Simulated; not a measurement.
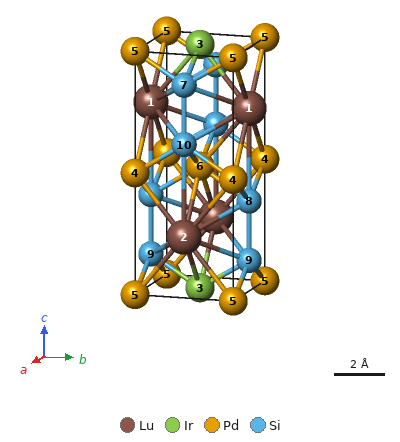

*The starting structure (ball-and-stick view of the cell of the calculation, seen slightly off an axis; atoms are numbered from 1 in the order of the input). An atom can appear more than once, as a periodic image.*

# Geometry relaxation, with input and output: Lu2IrPd3Si4 (part 1 of 2)

- system: Lu2IrPd3Si4 (P-4m2, 10 atoms in the cell)
- method: DFT PBE, scalar-relativistic, plane waves, PAW, no spin polarisation

The structure derives from a Materials Project entry. It belongs to a series of runs on one base structure; here: Eu -> Lu on all its sites, cell and atoms relaxed. Figures and captions count atoms from 1; the log counts them from 0 in places.

### The input
```yaml
crystal:
  lattice:
    - [4.1500889482, 0.0, 0.0]
    - [0.0, 4.1500889482, 0.0]
    - [0.0, 0.0, 10.0039361518]
  atoms:
    - { symbol: Lu, position: [0.5, 0.0, 0.7502958186] }
    - { symbol: Lu, position: [0.0, 0.5, 0.2497041814] }
    - { symbol: Ir, position: [0.5, 0.5, 0.0] }
    - { symbol: Pd, position: [0.0, 0.0, 0.5] }
    - { symbol: Pd, position: [0.0, 0.0, 0.0] }
    - { symbol: Pd, position: [0.5, 0.5, 0.5] }
    - { symbol: Si, position: [0.0, 0.5, 0.8742731625] }
    - { symbol: Si, position: [0.5, 0.0, 0.3698162288] }
    - { symbol: Si, position: [0.5, 0.0, 0.1257268375] }
    - { symbol: Si, position: [0.0, 0.5, 0.6301837712] }
basis:
  ecutwfc: 420
kpoints:
  mp_grid: { grid: [6, 6, 2] }
hamiltonian:
  xc: pbe
scf:
  occupations: { method: gaussian, width: 0.1 }
output:
  forces: true
  stress: true
  eigenvalues: true
relax:
  adjacent_minimum: "off"
  f_tol: 0.05
  max_steps: 50
  cell: { stress_tol: 0.5 }
```

Run on 8 threads of Intel Xeon @ 2.50GHz (Skylake/Cascade Lake), 32 GiB of memory available, shared host.

Command:
```bash
dft run input.yaml --threads 8 --pin off --max-ram 14336MiB --backend cpu --events-out ev --progress --plain --runs-dir out
```

### Output
```
Engine: dft, x86_64-unknown-linux-gnu
Pseudopotentials: kind: paw
Pseudopotential: Lu, paw, valence charge 25, recommended cutoff 420 eV (normal), Lu.paw
Pseudopotential: Ir, paw, valence charge 17, recommended cutoff 420 eV (normal), Ir.paw
Pseudopotential: Pd, paw, valence charge 18, recommended cutoff 420 eV (normal), Pd.paw
Pseudopotential: Si, paw, valence charge 4, recommended cutoff 420 eV (normal), Si.paw
Functional definition: PBE
  parameter kappa = 0.804
  parameter beta = 0.06672455060314922
  exchange = pbe_x(kappa = kappa, mu = beta*pi^2/3)
  correlation = pbe_c(beta = beta)
Crystal: 10 atoms, lattice volume = 172.300 Å³
Basis set: ecut = 420 eV, 3361 PW (Γ), exchange–correlation on 60×60×144 points (8 copies of the dense FFT grid, shifted against one another)
Bands: 83, of which v1, the nominal top of the filled ones, is band 69 counted from 1 (68 counted from 0)
Symmetry: 8 space group operations
Space group: P-4m2 (ITA 115), of the structure as read, at distance tolerance 5.6e-5 Å
k-points: 20 of 72
Non-local potential: Lu, projectors of the file, l = 0: 3, l = 1: 2, l = 2: 2, l = 3: 3
Non-local potential: Ir, projectors of the file, l = 0: 3, l = 1: 2, l = 2: 2, l = 3: 1
Non-local potential: Pd, projectors of the file, l = 0: 2, l = 1: 2, l = 2: 2, l = 3: 1
Non-local potential: Si, projectors of the file, l = 0: 2, l = 1: 2, l = 2: 2
PAW form: soft (Blöchl's): semilocal exchange-correlation on the pseudo side does not see the compensation charge
PAW one-centre angular grid: Lu, 590 points (default); XC on 64 Gauss nodes
PAW one-centre angular grid: Ir, 590 points (default); XC on 64 Gauss nodes
PAW one-centre angular grid: Pd, 590 points (default); XC on 64 Gauss nodes
PAW one-centre angular grid: Si, 110 points (default); XC on 64 Gauss nodes
Initial density: superposition of atomic densities (neutral atoms: chi_scale 0, normalization atom), corrected by the library's trained network
Initial wavefunctions: pseudopotential atomic-orbital guess
Functional: x = pbe(κ = 0.804, μ = 0.2195149727645171), c = pbe(β = 0.06672455060314922)
SCF iter   1: F=—  HF=-64870.744897 eV  |F-HF|=—  |Δ(HF+E_count)|=         —  Δρ=3.53e-3  dr2=3.58e-2  ethr=1.77e-3  ⟨swp⟩=7.0  Hψ=7657  notcnv=0  defer=22
preconditioner: auto → Kerker (q_TF=auto, 2.626 Å⁻¹)  [metal: Δε(μ)=0.034 eV  Ē_g=10.312 eV  σ=0.100 eV  W_gap=0.19  n_scr=56 (ndim 8)  ℏωp=28.4 eV  f_vac=0.000  D(μ)=6.36/eV (n_scr^D=56)]
SCF iter   2: F=—  HF=-64870.739871 eV  |F-HF|=—  |Δ(HF+E_count)|=   5.03e-3  Δρ=1.73e-3  dr2=1.32e-2  ethr=2.62e-5  ⟨swp⟩=2.1  Hψ=3091  notcnv=0  defer=31
SCF iter   3: F=—  HF=-64870.739330 eV  |F-HF|=—  |Δ(HF+E_count)|=   5.41e-4  Δρ=3.92e-4  dr2=1.90e-3  ethr=9.62e-6  ⟨swp⟩=2.5  Hψ=2531  notcnv=0  defer=31
SCF iter   4: F=—  HF=-64870.739399 eV  |F-HF|=—  |Δ(HF+E_count)|=   6.92e-5  Δρ=3.17e-4  dr2=3.20e-4  ethr=1.39e-6  ⟨swp⟩=2.0  Hψ=2672  notcnv=0  defer=31
SCF iter   5: F=—  HF=-64870.739158 eV  |F-HF|=—  |Δ(HF+E_count)|=   2.41e-4  Δρ=1.70e-4  dr2=7.15e-5  ethr=2.33e-7  ⟨swp⟩=3.0  Hψ=3288  notcnv=0  defer=31
SCF iter   6: F=—  HF=-64870.739186 eV  |F-HF|=—  |Δ(HF+E_count)|=   2.77e-5  Δρ=3.76e-5  dr2=6.63e-6  ethr=5.22e-8  ⟨swp⟩=2.0  Hψ=2566  notcnv=0  defer=31
SCF iter   7: F=—  HF=-64870.739186 eV  |F-HF|=—  |Δ(HF+E_count)|=   5.09e-7  Δρ=1.67e-5  dr2=1.33e-6  ethr=4.84e-9  ⟨swp⟩=2.2  Hψ=2657  notcnv=0  defer=31
SCF iter   8: F=-64870.739185 eV  HF=-64870.739185 eV  |F-HF|=6.65e-8  |Δ(HF+E_count)|=   1.05e-7  Δρ=6.45e-6  dr2=8.69e-8  ethr=7.30e-11  ⟨swp⟩=11.7  Hψ=12042  notcnv=0
SCF 1 converged in 8 iterations: F = -64870.739185 eV  dr2 = 8.69e-8
  greatest PAW one-centre occupation: 1.000 electrons in one spin orbital (limit 2), on the Ir atom at site 2 (counted from 0), in its partial waves of l = 0
relax step   1: F+E_penalty+E_count = -64870.73918538 eV  Δ(F+E_penalty+E_count) = +0.000e0 eV  max|allowed force component| = 7.933e-1 eV/Å  Δτ_max = 0.0000 Å  P = -3.105 GPa  Ω = 172.300 Å³  (8 SCF iters, dr2 threshold 1.00e-7 eV, accepted)
Crystal: 10 atoms, lattice volume = 166.463 Å³
Basis set: ecut = 420 eV, 3265 PW (Γ), exchange–correlation on 60×60×144 points (8 copies of the dense FFT grid, shifted against one another)
Initial density: handed on by an earlier stage of this run
Initial wavefunctions: those handed on with the density
iter 1 solved again at ethr=5.33e-4 eV; its pass at ethr=3.10e-3 eV (dr2=7.30e-1 eV) is discarded
SCF iter   1: F=—  HF=-64870.986082 eV  |F-HF|=—  |Δ(HF+E_count)|=         —  Δρ=1.36e-2  dr2=7.33e-1  ethr=5.33e-4  ⟨swp⟩=1.9  Hψ=8960  notcnv=0
preconditioner: auto → Kerker (q_TF=auto, 2.641 Å⁻¹)  [metal: Δε(μ)=0.029 eV  Ē_g=10.407 eV  σ=0.100 eV  W_gap=0.16  n_scr=56 (ndim 8)  ℏωp=28.9 eV  f_vac=0.000  D(μ)=4.73/eV (n_scr^D=38)]
SCF iter   2: F=—  HF=-64870.907540 eV  |F-HF|=—  |Δ(HF+E_count)|=   7.85e-2  Δρ=6.17e-3  dr2=2.21e-1  ethr=5.33e-4  ⟨swp⟩=1.9  Hψ=2107  notcnv=0
SCF iter   3: F=—  HF=-64870.874975 eV  |F-HF|=—  |Δ(HF+E_count)|=   3.26e-2  Δρ=1.83e-3  dr2=1.56e-2  ethr=1.61e-4  ⟨swp⟩=2.0  Hψ=2870  notcnv=0
SCF iter   4: F=—  HF=-64870.876292 eV  |F-HF|=—  |Δ(HF+E_count)|=   1.32e-3  Δρ=1.73e-3  dr2=4.46e-3  ethr=1.14e-5  ⟨swp⟩=2.8  Hψ=3308  notcnv=0  defer=11
SCF iter   5: F=—  HF=-64870.871084 eV  |F-HF|=—  |Δ(HF+E_count)|=   5.21e-3  Δρ=4.50e-4  dr2=9.05e-4  ethr=3.26e-6  ⟨swp⟩=3.0  Hψ=3232  notcnv=0  defer=11
SCF iter   6: F=—  HF=-64870.871033 eV  |F-HF|=—  |Δ(HF+E_count)|=   5.02e-5  Δρ=2.29e-4  dr2=2.97e-4  ethr=6.60e-7  ⟨swp⟩=2.0  Hψ=2734  notcnv=0  defer=11
SCF iter   7: F=—  HF=-64870.871009 eV  |F-HF|=—  |Δ(HF+E_count)|=   2.40e-5  Δρ=5.09e-5  dr2=2.02e-5  ethr=2.17e-7  ⟨swp⟩=1.6  Hψ=1944  notcnv=0  defer=11
SCF iter   8: F=—  HF=-64870.871008 eV  |F-HF|=—  |Δ(HF+E_count)|=   1.02e-6  Δρ=2.74e-5  dr2=6.35e-6  ethr=1.47e-8  ⟨swp⟩=2.0  Hψ=2795  notcnv=0  defer=11
SCF iter   9: F=—  HF=-64870.871008 eV  |F-HF|=—  |Δ(HF+E_count)|=   2.35e-7  Δρ=1.37e-5  dr2=1.30e-6  ethr=4.63e-9  ⟨swp⟩=1.8  Hψ=1802  notcnv=0  defer=11
SCF iter  10: F=-64870.871008 eV  HF=-64870.871008 eV  |F-HF|=5.08e-8  |Δ(HF+E_count)|=   4.76e-8  Δρ=3.64e-6  dr2=5.62e-8  ethr=7.30e-10  ⟨swp⟩=12.4  Hψ=10290  notcnv=0
SCF 2 converged in 10 iterations: F = -64870.871008 eV  dr2 = 5.62e-8
relax step   2: F+E_penalty+E_count = -64870.87100802 eV  Δ(F+E_penalty+E_count) = -1.318e-1 eV  max|allowed force component| = 5.115e-1 eV/Å  Δτ_max = 0.0399 Å  P = +0.889 GPa  Ω = 166.463 Å³  energy of the carried Pulay correction = +1.983e-3 eV  (10 SCF iters, dr2 threshold 1.00e-6 eV, accepted)
Crystal: 10 atoms, lattice volume = 165.681 Å³
Basis set: ecut = 420 eV, 3273 PW (Γ), exchange–correlation on 60×60×144 points (8 copies of the dense FFT grid, shifted against one another)
iter 1 solved again at ethr=1.45e-4 eV; its pass at ethr=3.10e-3 eV (dr2=1.99e-1 eV) is discarded
SCF iter   1: F=—  HF=-64870.921053 eV  |F-HF|=—  |Δ(HF+E_count)|=         —  Δρ=5.82e-3  dr2=1.97e-1  ethr=1.45e-4  ⟨swp⟩=2.8  Hψ=8491  notcnv=0
preconditioner: auto → Kerker (q_TF=auto, 2.643 Å⁻¹)  [metal: Δε(μ)=0.053 eV  Ē_g=10.420 eV  σ=0.100 eV  W_gap=0.29  n_scr=56 (ndim 8)  ℏωp=29.0 eV  f_vac=0.000  D(μ)=3.91/eV (n_scr^D=26)]
SCF iter   2: F=—  HF=-64870.908201 eV  |F-HF|=—  |Δ(HF+E_count)|=   1.29e-2  Δρ=2.99e-3  dr2=8.29e-2  ethr=1.44e-4  ⟨swp⟩=1.4  Hψ=2037  notcnv=0
SCF iter   3: F=—  HF=-64870.902236 eV  |F-HF|=—  |Δ(HF+E_count)|=   5.96e-3  Δρ=1.28e-3  dr2=3.04e-3  ethr=6.05e-5  ⟨swp⟩=3.9  Hψ=3091  notcnv=0
SCF iter   4: F=—  HF=-64870.902185 eV  |F-HF|=—  |Δ(HF+E_count)|=   5.04e-5  Δρ=8.23e-4  dr2=2.63e-3  ethr=2.22e-6  ⟨swp⟩=3.0  Hψ=3570  notcnv=0
SCF iter   5: F=—  HF=-64870.900852 eV  |F-HF|=—  |Δ(HF+E_count)|=   1.33e-3  Δρ=3.84e-4  dr2=1.06e-3  ethr=1.92e-6  ⟨swp⟩=3.0  Hψ=3566  notcnv=0
SCF iter   6: F=—  HF=-64870.900791 eV  |F-HF|=—  |Δ(HF+E_count)|=   6.05e-5  Δρ=1.62e-4  dr2=5.33e-5  ethr=7.74e-7  ⟨swp⟩=2.5  Hψ=2558  notcnv=0
SCF iter   7: F=—  HF=-64870.900849 eV  |F-HF|=—  |Δ(HF+E_count)|=   5.75e-5  Δρ=6.87e-5  dr2=3.22e-5  ethr=3.89e-8  ⟨swp⟩=2.2  Hψ=2915  notcnv=0
SCF iter   8: F=-64870.900847 eV  HF=-64870.900847 eV  |F-HF|=4.32e-7  |Δ(HF+E_count)|=   1.83e-6  Δρ=2.28e-5  dr2=8.78e-7  ethr=7.30e-10  ⟨swp⟩=11.8  Hψ=12148  notcnv=0
SCF 3 converged in 8 iterations: F = -64870.900847 eV  dr2 = 8.78e-7
relax step   3: F+E_penalty+E_count = -64870.90084673 eV  Δ(F+E_penalty+E_count) = -2.984e-2 eV  max|allowed force component| = 1.643e-1 eV/Å  Δτ_max = 0.0330 Å  P = +0.856 GPa  Ω = 165.681 Å³  energy of the carried Pulay correction = +2.254e-3 eV  (8 SCF iters, dr2 threshold 1.00e-6 eV, accepted)
Crystal: 10 atoms, lattice volume = 165.544 Å³
Basis set: ecut = 420 eV, 3257 PW (Γ), exchange–correlation on 60×60×144 points (8 copies of the dense FFT grid, shifted against one another)
iter 1 solved again at ethr=9.31e-5 eV; its pass at ethr=3.10e-3 eV (dr2=1.28e-1 eV) is discarded
SCF iter   1: F=—  HF=-64870.917393 eV  |F-HF|=—  |Δ(HF+E_count)|=         —  Δρ=4.64e-3  dr2=1.30e-1  ethr=9.31e-5  ⟨swp⟩=2.6  Hψ=9813  notcnv=0
preconditioner: auto → Resta (q_TF=auto, 2.644 Å⁻¹)  ε∞=8.8  [insulator: Δε(μ)=0.122 eV  Ē_g=10.394 eV  σ=0.100 eV  W_gap=0.61  n_scr=56 (ndim 8)  ℏωp=29.0 eV  f_vac=0.000  D(μ)=3.10/eV (n_scr^D=16)  ε∞_Penn≈8.8]
SCF iter   2: F=—  HF=-64870.907193 eV  |F-HF|=—  |Δ(HF+E_count)|=   1.02e-2  Δρ=2.19e-3  dr2=3.28e-2  ethr=9.31e-5  ⟨swp⟩=3.0  Hψ=1993  notcnv=0
preconditioner: auto → Kerker (q_TF=auto, 2.644 Å⁻¹)  [metal: Δε(μ)=0.092 eV  Ē_g=10.400 eV  σ=0.100 eV  W_gap=0.48  n_scr=56 (ndim 8)  ℏωp=29.0 eV  f_vac=0.000  D(μ)=3.48/eV (n_scr^D=18)]
SCF iter   3: F=—  HF=-64870.905247 eV  |F-HF|=—  |Δ(HF+E_count)|=   1.95e-3  Δρ=1.06e-3  dr2=1.38e-3  ethr=2.40e-5  ⟨swp⟩=3.2  Hψ=3214  notcnv=0
SCF iter   4: F=—  HF=-64870.904956 eV  |F-HF|=—  |Δ(HF+E_count)|=   2.91e-4  Δρ=5.46e-4  dr2=4.96e-4  ethr=1.01e-6  ⟨swp⟩=3.0  Hψ=3731  notcnv=0
SCF iter   5: F=—  HF=-64870.904974 eV  |F-HF|=—  |Δ(HF+E_count)|=   1.80e-5  Δρ=3.35e-4  dr2=1.88e-4  ethr=3.62e-7  ⟨swp⟩=2.0  Hψ=2437  notcnv=0
SCF iter   6: F=—  HF=-64870.904971 eV  |F-HF|=—  |Δ(HF+E_count)|=   2.52e-6  Δρ=1.74e-4  dr2=3.84e-5  ethr=1.37e-7  ⟨swp⟩=2.0  Hψ=2773  notcnv=0
SCF iter   7: F=—  HF=-64870.904946 eV  |F-HF|=—  |Δ(HF+E_count)|=   2.55e-5  Δρ=3.29e-5  dr2=2.80e-6  ethr=2.81e-8  ⟨swp⟩=3.0  Hψ=3603  notcnv=0
SCF iter   8: F=-64870.904945 eV  HF=-64870.904945 eV  |F-HF|=7.96e-7  |Δ(HF+E_count)|=   3.17e-7  Δρ=1.71e-5  dr2=8.94e-7  ethr=7.30e-10  ⟨swp⟩=11.0  Hψ=11394  notcnv=0
SCF 4 converged in 8 iterations: F = -64870.904945 eV  dr2 = 8.94e-7
relax step   4: F+E_penalty+E_count = -64870.90494452 eV  Δ(F+E_penalty+E_count) = -4.098e-3 eV  max|allowed force component| = 1.776e-1 eV/Å  Δτ_max = 0.0299 Å  P = +0.260 GPa  Ω = 165.544 Å³  energy of the carried Pulay correction = +2.301e-3 eV  (8 SCF iters, dr2 threshold 1.00e-6 eV, accepted)
Crystal: 10 atoms, lattice volume = 166.401 Å³
iter 1 solved again at ethr=3.08e-5 eV; its pass at ethr=3.10e-3 eV (dr2=4.22e-2 eV) is discarded
SCF iter   1: F=—  HF=-64870.915444 eV  |F-HF|=—  |Δ(HF+E_count)|=         —  Δρ=3.00e-3  dr2=4.31e-2  ethr=3.08e-5  ⟨swp⟩=2.4  Hψ=9182  notcnv=0
preconditioner: auto → Kerker (q_TF=auto, 2.641 Å⁻¹)  [metal: Δε(μ)=0.108 eV  Ē_g=10.410 eV  σ=0.100 eV  W_gap=0.44  n_scr=56 (ndim 8)  ℏωp=28.9 eV  f_vac=0.000  D(μ)=4.06/eV (n_scr^D=26)]
SCF iter   2: F=—  HF=-64870.911867 eV  |F-HF|=—  |Δ(HF+E_count)|=   3.58e-3  Δρ=1.57e-3  dr2=1.66e-2  ethr=3.08e-5  ⟨swp⟩=1.0  Hψ=1660  notcnv=0
SCF iter   3: F=—  HF=-64870.910166 eV  |F-HF|=—  |Δ(HF+E_count)|=   1.70e-3  Δρ=6.08e-4  dr2=6.12e-4  ethr=1.21e-5  ⟨swp⟩=2.0  Hψ=2160  notcnv=0
SCF iter   4: F=—  HF=-64870.910386 eV  |F-HF|=—  |Δ(HF+E_count)|=   2.20e-4  Δρ=3.90e-4  dr2=4.56e-4  ethr=4.47e-7  ⟨swp⟩=3.0  Hψ=3506  notcnv=0
SCF iter   5: F=—  HF=-64870.910161 eV  |F-HF|=—  |Δ(HF+E_count)|=   2.24e-4  Δρ=2.56e-4  dr2=1.71e-4  ethr=3.33e-7  ⟨swp⟩=3.0  Hψ=3553  notcnv=0
SCF iter   6: F=—  HF=-64870.910137 eV  |F-HF|=—  |Δ(HF+E_count)|=   2.39e-5  Δρ=8.94e-5  dr2=1.60e-5  ethr=1.25e-7  ⟨swp⟩=2.1  Hψ=3016  notcnv=0
SCF iter   7: F=—  HF=-64870.910134 eV  |F-HF|=—  |Δ(HF+E_count)|=   3.51e-6  Δρ=1.96e-5  dr2=1.76e-6  ethr=1.17e-8  ⟨swp⟩=2.8  Hψ=3432  notcnv=0
SCF iter   8: F=-64870.910133 eV  HF=-64870.910134 eV  |F-HF|=2.34e-7  |Δ(HF+E_count)|=   2.09e-7  Δρ=1.12e-5  dr2=3.08e-7  ethr=7.30e-10  ⟨swp⟩=10.5  Hψ=10541  notcnv=0
SCF 5 converged in 8 iterations: F = -64870.910133 eV  dr2 = 3.08e-7
relax step   5: F+E_penalty+E_count = -64870.91013334 eV  Δ(F+E_penalty+E_count) = -5.189e-3 eV  max|allowed force component| = 1.491e-2 eV/Å  Δτ_max = 0.0175 Å  P = -0.174 GPa  Ω = 166.401 Å³  energy of the carried Pulay correction = +2.004e-3 eV  (8 SCF iters, dr2 threshold 1.00e-6 eV, accepted)
Initial wavefunctions: pseudopotential atomic-orbital guess (no wavefunctions were taken with the density)
iter 1 solved again at ethr=9.76e-8 eV; its pass at ethr=3.10e-3 eV (dr2=1.34e-4 eV) is discarded
SCF iter   1: F=—  HF=-64870.908091 eV  |F-HF|=—  |Δ(HF+E_count)|=         —  Δρ=7.65e-5  dr2=1.75e-6  ethr=9.76e-8  ⟨swp⟩=4.9  Hψ=14049  notcnv=0
preconditioner: auto → Kerker (q_TF=auto, 2.641 Å⁻¹)  [metal: Δε(μ)=0.102 eV  Ē_g=10.403 eV  σ=0.100 eV  W_gap=0.44  n_scr=56 (ndim 8)  ℏωp=28.9 eV  f_vac=0.000  D(μ)=3.97/eV (n_scr^D=26)]
SCF iter   2: F=—  HF=-64870.908169 eV  |F-HF|=—  |Δ(HF+E_count)|=   7.87e-5  Δρ=4.27e-5  dr2=8.11e-7  ethr=1.28e-9  ⟨swp⟩=2.9  Hψ=3879  notcnv=0
SCF iter   3: F=—  HF=-64870.908170 eV  |F-HF|=—  |Δ(HF+E_count)|=   3.94e-7  Δρ=2.02e-5  dr2=1.72e-7  ethr=5.92e-10  ⟨swp⟩=2.2  Hψ=3073  notcnv=0
SCF iter   4: F=—  HF=-64870.908170 eV  |F-HF|=—  |Δ(HF+E_count)|=   7.99e-8  Δρ=3.68e-6  dr2=2.58e-8  ethr=1.26e-10  ⟨swp⟩=2.5  Hψ=3088  notcnv=0
SCF iter   5: F=—  HF=-64870.908170 eV  |F-HF|=—  |Δ(HF+E_count)|=   2.90e-9  Δρ=1.27e-6  dr2=1.00e-8  ethr=1.89e-11  ⟨swp⟩=2.4  Hψ=2811  notcnv=0
SCF iter   6: F=-64870.908170 eV  HF=-64870.908170 eV  |F-HF|=1.37e-9  |Δ(HF+E_count)|=  1.09e-10  Δρ=3.62e-7  dr2=1.39e-9  ethr=7.30e-12  ⟨swp⟩=7.2  Hψ=7953  notcnv=0
SCF 6 converged in 6 iterations: F = -64870.908170 eV  dr2 = 1.39e-9
relax step   6: F+E_penalty+E_count = -64870.90816992 eV  Δ(F+E_penalty+E_count) = +1.963e-3 eV  max|allowed force component| = 1.507e-2 eV/Å  Δτ_max = 0.0000 Å  P = -0.172 GPa  Ω = 166.401 Å³  stress off target by 2.16e-1 GPa  SCF on the basis re-selected at this cell (its energy is not comparable with the rows above)  (6 SCF iters)
```

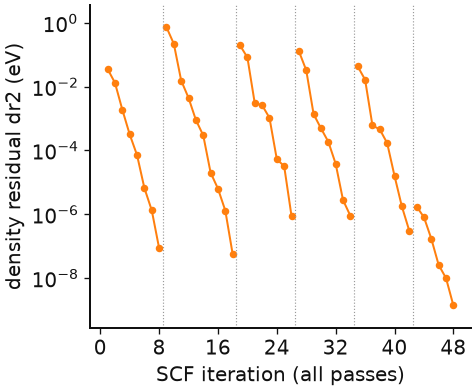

*Convergence of the self-consistent field: density residual dr2 against the SCF iteration. The dotted lines part the SCF passes of the relaxation: geometry steps, rejected trials and re-solves on a re-selected basis.*

The 6 passes take 6 to 10 iterations each, 48 in all.

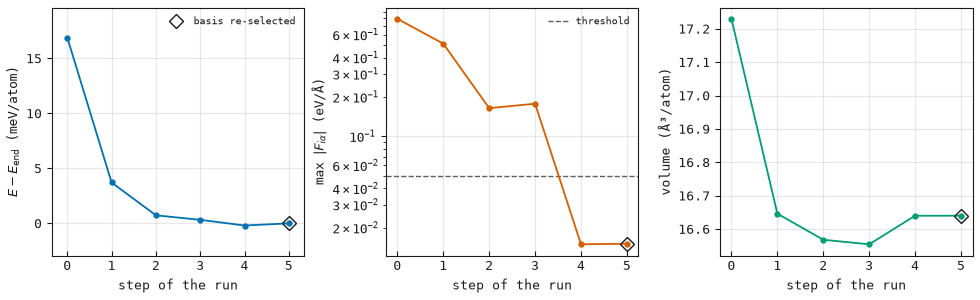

*Progress of the relaxation, step by step (the first geometry is step 0 here and step 1 in the log).*

Time and hardware: the PBE cell relaxation behind this (10 atoms in its input) took 44 s of wall time on 8 threads of Intel Xeon Platinum 8259CL (Skylake/Cascade Lake). The machine was shared, and the program was a development build.
